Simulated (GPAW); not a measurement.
# MgO (Periclase): plasmons and their dispersion

Wanted: the plasmon energy of MgO (Periclase) and how it moves with q. The cell comes from an older database entry, whose edges can differ from later determinations, mostly by under a per cent.

Method: DFT, LDA, plane-wave PAW (GPAW data sets), scalar-relativistic, RPA, finite momentum transfer, in GPAW 26.7.0.

The database entry behind the starting cell differs from later determinations by our own check (about 0.1 % long), so it need not match the best structure at ambient conditions.

## (1) Set-up

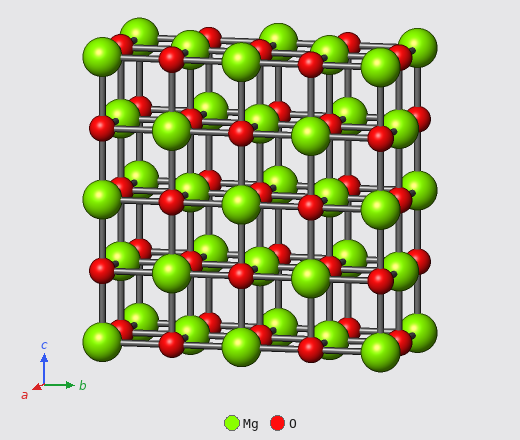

The cell as given, slightly off an axis (magnesium green, oxygen red). 1×2×2 cells are drawn. This picture shows the conventional cell, with its axes. Some periodic images of atoms are drawn too.

Coordinates:

```cif
data_structure
_symmetry_space_group_name_H-M 'P 1'
_symmetry_Int_Tables_number 1
_cell_length_a 2.9819
_cell_length_b 2.9819
_cell_length_c 2.9819
_cell_angle_alpha 60.000
_cell_angle_beta 60.000
_cell_angle_gamma 60.000
_cell_volume 18.75
loop_
_atom_site_label
_atom_site_type_symbol
_atom_site_fract_x
_atom_site_fract_y
_atom_site_fract_z
_atom_site_occupancy
Mg1 Mg 0.00000 0.00000 0.00000 1
O2 O 0.50000 0.50000 0.50000 1
```

## (2) Ground state

First the ground state: is it a metal or has it a gap?

This step: DFT, LDA, plane-wave PAW (GPAW data sets), scalar-relativistic, ground state (GPAW 26.7.0).

Input file gs.py:

```python
from ase import Atoms
from ase.dft.bandgap import bandgap
from gpaw import GPAW, PW, FermiDirac

atoms = Atoms(['Mg', 'O'],
              cell=[[0.000000000000, 2.108500000000, 2.108500000000],
                    [2.108500000000, 0.000000000000, 2.108500000000],
                    [2.108500000000, 2.108500000000, 0.000000000000]],
              scaled_positions=[[0.000000000000, 0.000000000000, 0.000000000000],
                                [0.500000000000, 0.500000000000, 0.500000000000]],
              pbc=[True, True, True])
atoms.calc = GPAW(mode=PW(500), xc='LDA', kpts={'size': (9, 9, 9), 'gamma': True},
                  occupations=FermiDirac(0.05), maxiter=150, txt='gs.txt')
print('energy (eV)', atoms.get_potential_energy())
print('Fermi level (eV)', atoms.calc.get_fermi_level())
print('valence electrons', atoms.calc.get_number_of_electrons())
print('gap (eV)', bandgap(atoms.calc, output=None)[0])
print('direct gap (eV)', bandgap(atoms.calc, direct=True, output=None)[0])
atoms.calc.write('gs.gpw')
```

On the command line:

```console
> OMP_NUM_THREADS=1 python gs.py
```

Numbers of over 12 decimals in the logs are rounded to 6 here.

What it wrote:

```text
__  _  _
 | _ |_)|_||  |
 |__||  | ||/\| - 26.7.0

Versions:
  Python: 3.12.14
  ASE:    3.29.0
  Numpy:  2.5.5
  Scipy:  1.18.1
  Libxc:  7.0.0

Input parameters:
  mode=PW(ecut=500.0),
  kpts=MonkhorstPack(size=(9, 9, 9), gamma=True),
  maxiter=150,
  occupations=Occupations(name='fermi-dirac', width=0.05, fixmagmom=False),
  xc=XC(name='LDA')

Diagonalizing LCAO Hamiltonian
Converting LCAO to pw mode

[...]
|          1 |       -34.499 |     2.000 |
|          2 |       -34.499 |     2.000 |
[...]
|         10 |        28.455 |     0.000 |
|         11 |        28.455 |     0.000 |

Gap: 4.653 eV
Transition (v -> c):
  (s=0, k=0, n=7, [0.00, 0.00, 0.00]) -> (s=0, k=0, n=8, [0.00, 0.00, 0.00])
No difference between direct/indirect transitions

--- standard output ---
energy (eV) -13.140805
Fermi level (eV) 5.422701
valence electrons 16.0
gap (eV) 4.652817
direct gap (eV) 4.652817
[key lines of the parts left out:]
Converged in 8 steps
Free energy:     -13.140805
dipole moment: (-6.096018, -6.096018, -6.096018)  # |e|*Ang
```

It took 4.6 s on 1 thread of Arm Neoverse V1, shared host; peak memory 0.13 GiB.

This step gave:

| Property | Result |
| --- | --- |
| energy | -13.14 eV |
| Fermi energy | 5.423 eV |
| gap on the k-mesh | 4.653 eV |
| direct gap on the mesh | 4.653 eV |
| electrons | 16 |

There is a gap, 4.65 eV on this mesh (points off the mesh can give less).

## (3) Bands for the response

At the fixed density, many empty bands are solved on the mesh of the response, since the spectrum sums over them.

This step: DFT, LDA, plane-wave PAW (GPAW data sets), scalar-relativistic, bands at fixed density (GPAW 26.7.0).

Input file nscf.py:

```python
from ase.dft.bandgap import bandgap
from gpaw import GPAW, FermiDirac

calc = GPAW('gs.gpw').fixed_density(kpts={'size': (16, 16, 16), 'gamma': True}, nbands=27, convergence={'bands': 21},
                                    occupations=FermiDirac(0.001), txt='nscf.txt')
print('gap (eV)', bandgap(calc, output=None)[0])
print('direct gap (eV)', bandgap(calc, direct=True, output=None)[0])
print('top band over the Fermi level (eV)', min(calc.get_eigenvalues(kpt=k)[20] for k in range(len(calc.get_ibz_k_points()))) - calc.get_fermi_level())
calc.write('full.gpw', mode='all')
```

On the command line:

```console
> OMP_NUM_THREADS=1 python nscf.py
```

What it wrote:

```text
Diagonalizing LCAO Hamiltonian
Converting LCAO to pw mode
convergence criteria:
- Maximum integral of absolute [eigenst]ate change: 4e-08 eV^2 / valence electron
maximum number of iterations: 150

SCF iterations
|iter     |      energy | eigst |  dens |
|iter:   1||             | +2.95 |       |
|iter:   2||             | +1.01 |       |
|iter:   3||             | -1.06 |       |
|iter:   4||             | -3.12 |       |
|iter:   5||             | -4.97 |       |
|iter:   6||             | -6.87 |       |
|iter:   7||             | -7.83c|       |
SCF steps: 7
  __  _  _
 | _ |_)|_||  |
 |__||  | ||/\| - 26.7.0

Versions:
  Python: 3.12.14
  ASE:    3.29.0
  Numpy:  2.5.5
  Scipy:  1.18.1
  Libxc:  7.0.0

Input parameters:
  mode=PW(ecut=500.0),
  convergence={'bands': 21},
  gpts=array([16, 16, 16]),
  kpts=MonkhorstPack(size=(16, 16, 16), gamma=True),
  maxiter=150,
  nbands=27,
  occupations=Occupations(name='fermi-dirac', width=0.001, fixmagmom=False),
  parallel={},
  xc=XC(name='LDA')

--- standard output ---
gap (eV) 4.644345
direct gap (eV) 4.652817
top band over the Fermi level (eV) 34.361203
```

Run time: 23 s. Hardware: 1 thread; peak memory 0.17 GiB.

This step gave:

| Quantity | Value |
| --- | --- |
| gap on the k-mesh | 4.644 eV |

## (4) Loss at finite momentum

At finite momentum transfer the loss function −Im 1/ε shows plasmons and single-particle transitions.

This step: DFT, LDA, plane-wave PAW (GPAW data sets), scalar-relativistic, RPA, finite momentum transfer (GPAW 26.7.0).

Input file eels.py:

```python
import numpy as np
from gpaw.response.df import DielectricFunction

df = DielectricFunction('full.gpw', frequencies={'type': 'nonlinear', 'domega0': 0.03, 'omega2': 8},
                        ecut=50,
                        eta=0.1,
                        nbands=21,
                        txt='df.txt')
for i, q_c in enumerate([[0.0000000000, 0.0000000000, 0.0625000000], [0.0000000000, 0.0000000000, 0.1250000000], [0.0000000000, 0.0000000000, 0.1875000000], [0.0000000000, 0.0000000000, 0.3750000000], [0.0000000000, 0.0000000000, 0.5000000000]]):
    df.get_eels_spectrum(xc='RPA', q_c=np.array(q_c), filename=f'eels_{i}.csv')
```

On the command line:

```console
> OMP_NUM_THREADS=1 python eels.py
```

What it wrote:

```text
Using integrator: PointIntegrator
NonLinearFrequencyDescriptor(from 0.000 to 114.687 eV, 552 points)
Nonperiodic BCs:  [False False False]
Using integrator: PointIntegrator
NonLinearFrequencyDescriptor(from 0.000 to 114.687 eV, 552 points)
Nonperiodic BCs:  [False False False]

Calculating chi0 body with:
    Ground state adapter containing:
    Number of spins: 1
    Number of kpoints: 4096
    Number of irreducible kpoints: 145
    Number of completely occupied states: 8
    Number of partially occupied states: 8

    Linear response parametrization:
    q_c: [0.0, 0.0, 0.0625]
    Number of frequency points: 552
    Planewave cutoff: 50.0
    Number of bands: 21
    Number of planewaves: 15
    Broadening (eta): 0.1

Integrating chi0 body.

Symmetries of q_c:
    Direct symmetries (Uq -> q): 6
    Indirect symmetries (TUq -> q): 0
In total 6 allowed symmetries.

816 groups of equivalent kpoints. 80.078125% reduction.

Integral kind: spectral function
```

The job ended after 35 s (1 thread; peak memory 0.2 GiB).

Read-outs, printed or worked out from the files:

```
centre of weight of the strongest loss peak in the window : 23.24 eV
```

The loss function −Im 1/ε(q,E) has structure finer than the step of the table below, so its rows give means over 2 eV, whole bins alone (the curve runs from 0 to 29.9 eV). Peaks (eV: height): q = 0.16 Å⁻¹ 19.9: 1.38, 23.2: 2.06; q = 0.32 Å⁻¹ 20.1: 1.26, 23.4: 1.95; q = 0.48 Å⁻¹ 23.6: 1.79; q = 0.97 Å⁻¹ 15.1: 0.602, 23.6: 1.36; q = 1.29 Å⁻¹ 15.3: 0.469, 19.8: 0.589, 23.9: 1.06.

The momentum lies along (0.58, 0.58, -0.58). Loss function −Im 1/ε(q,E) against energy loss; means over each step:

| energy loss (eV) | q = 0.16 Å⁻¹ | q = 0.32 Å⁻¹ | q = 0.48 Å⁻¹ | q = 0.97 Å⁻¹ | q = 1.29 Å⁻¹ |
| --- | --- | --- | --- | --- | --- |
| 2 | 9.8e-4 | 9.0e-4 | 8.0e-4 | 5.1e-4 | 3.9e-4 |
| 4 | 0.00612 | 0.00322 | 0.00225 | 0.00118 | 8.6e-4 |
| 6 | 0.0553 | 0.0477 | 0.0336 | 0.00365 | 0.00196 |
| 8 | 0.0982 | 0.0904 | 0.0805 | 0.0293 | 0.00700 |
| 10 | 0.172 | 0.172 | 0.168 | 0.100 | 0.0584 |
| 12 | 0.333 | 0.304 | 0.259 | 0.171 | 0.136 |
| 14 | 0.357 | 0.368 | 0.383 | 0.303 | 0.216 |
| 16 | 0.395 | 0.404 | 0.413 | 0.429 | 0.383 |
| 18 | 0.460 | 0.450 | 0.438 | 0.387 | 0.327 |
| 20 | 1.06 | 1.01 | 0.925 | 0.634 | 0.498 |
| 22 | 1.50 | 1.45 | 1.36 | 0.956 | 0.662 |
| 24 | 1.83 | 1.74 | 1.62 | 1.22 | 0.939 |
| 26 | 1.02 | 1.03 | 1.02 | 0.841 | 0.689 |
| 28 | 0.520 | 0.531 | 0.551 | 0.559 | 0.477 |

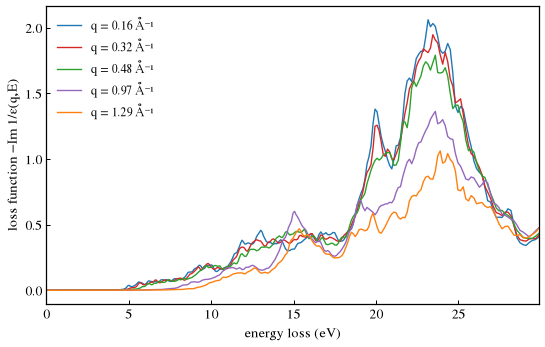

Loss function −Im 1/ε(q,E) against energy loss.

## (5) Loss with ALDA

ALDA on top of RPA lets exchange and correlation respond too.

This step: DFT, LDA, plane-wave PAW (GPAW data sets), scalar-relativistic, linear-response TDDFT with the ALDA kernel, finite momentum transfer (GPAW 26.7.0).

Input file eels.py:

```python
import numpy as np
from gpaw.response.df import DielectricFunction

df = DielectricFunction('full.gpw', frequencies={'type': 'nonlinear', 'domega0': 0.03, 'omega2': 8},
                        ecut=50,
                        eta=0.1,
                        nbands=21,
                        txt='df.txt')
for i, q_c in enumerate([[0.0000000000, 0.0000000000, 0.2500000000], [0.0000000000, 0.0000000000, 0.5000000000]]):
    df.get_eels_spectrum(xc='ALDA', q_c=np.array(q_c), filename=f'eels_{i}.csv')
```

On the command line:

```console
> OMP_NUM_THREADS=1 python eels.py
```

What it wrote:

```text
Using integrator: PointIntegrator
NonLinearFrequencyDescriptor(from 0.000 to 114.687 eV, 552 points)
Nonperiodic BCs:  [False False False]
Using integrator: PointIntegrator
NonLinearFrequencyDescriptor(from 0.000 to 114.687 eV, 552 points)
Nonperiodic BCs:  [False False False]

Calculating chi0 body with:
    Ground state adapter containing:
    Number of spins: 1
    Number of kpoints: 4096
    Number of irreducible kpoints: 145
    Number of completely occupied states: 8
    Number of partially occupied states: 8

    Linear response parametrization:
    q_c: [0.0, 0.0, 0.25]
    Number of frequency points: 552
    Planewave cutoff: 50.0
    Number of bands: 21
    Number of planewaves: 15
    Broadening (eta): 0.1

Integrating chi0 body.

Symmetries of q_c:
    Direct symmetries (Uq -> q): 6
    Indirect symmetries (TUq -> q): 0
In total 6 allowed symmetries.

816 groups of equivalent kpoints. 80.078125% reduction.

Integral kind: spectral function
```

Elapsed: 14 s, on 1 thread; peak memory 0.26 GiB.

Numbers from this step:

- centre of weight of the strongest loss peak in the window: 23.35 eV

The loss function −Im 1/ε(q,E) has structure finer than the step of the table below, so its rows give means over 2 eV, whole bins alone (the curve runs from 0 to 29.9 eV). Peaks (eV: height): q = 0.65 Å⁻¹ 15.1: 0.513, 23.6: 1.71; q = 1.29 Å⁻¹ 15.1: 0.518, 19.8: 0.680, 23.7: 1.18.

The momentum lies along (0.58, 0.58, -0.58). The loss function −Im 1/ε(q,E) by energy loss; means over each step:

| energy loss (eV) | q = 0.65 Å⁻¹ | q = 1.29 Å⁻¹ |
| --- | --- | --- |
| 2 | 7.2e-4 | 4.5e-4 |
| 4 | 0.00181 | 9.9e-4 |
| 6 | 0.0177 | 0.00226 |
| 8 | 0.0721 | 0.00808 |
| 10 | 0.157 | 0.0681 |
| 12 | 0.223 | 0.163 |
| 14 | 0.386 | 0.290 |
| 16 | 0.424 | 0.429 |
| 18 | 0.449 | 0.390 |
| 20 | 0.876 | 0.586 |
| 22 | 1.38 | 0.813 |
| 24 | 1.49 | 1.02 |
| 26 | 1.01 | 0.738 |
| 28 | 0.560 | 0.503 |

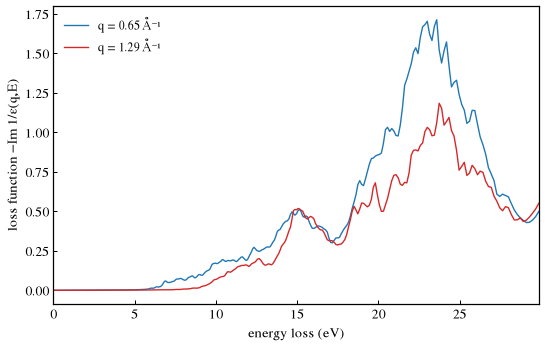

Loss function −Im 1/ε(q,E) against energy loss.

## (6) What came out

```json
{
 "centre of weight of the strongest loss peak in the window (loss at finite momentum, q = 0.16 per Å)": "23.2 eV",
 "centre of weight of the strongest loss peak in the window (loss with ALDA, q = 0.65 per Å)": "23.3 eV"
}
```

At q = 0.16 Å⁻¹ the loss function has distinct maxima near 13.0 eV, 20.0 eV and 23.2 eV. Loss at finite momentum: the centre of weight of the main loss peak, taken over the points above half height, moves from 23.2 eV at q = 0.16 Å⁻¹ to 24.2 eV at 1.29 Å⁻¹. Heights and fine structure depend on the k-mesh and the broadening typed. The window ends at 30 eV, and stronger loss can lie above it. Excitons are missing, and the LDA gap sets the onset of loss too low as a rule.

[Machine, clock and banner lines and Python warnings are left out of the logs.]

[Logs are printed without paths, hosts, clocks, repeated set-up lines and the standing remarks that a program may print on its own settings, such as how far it seeks lower states.]

[Hosts, paths, dates, database ids (printed as entryN), source tags and the programs' standing remarks are cut or masked in the printed files.]
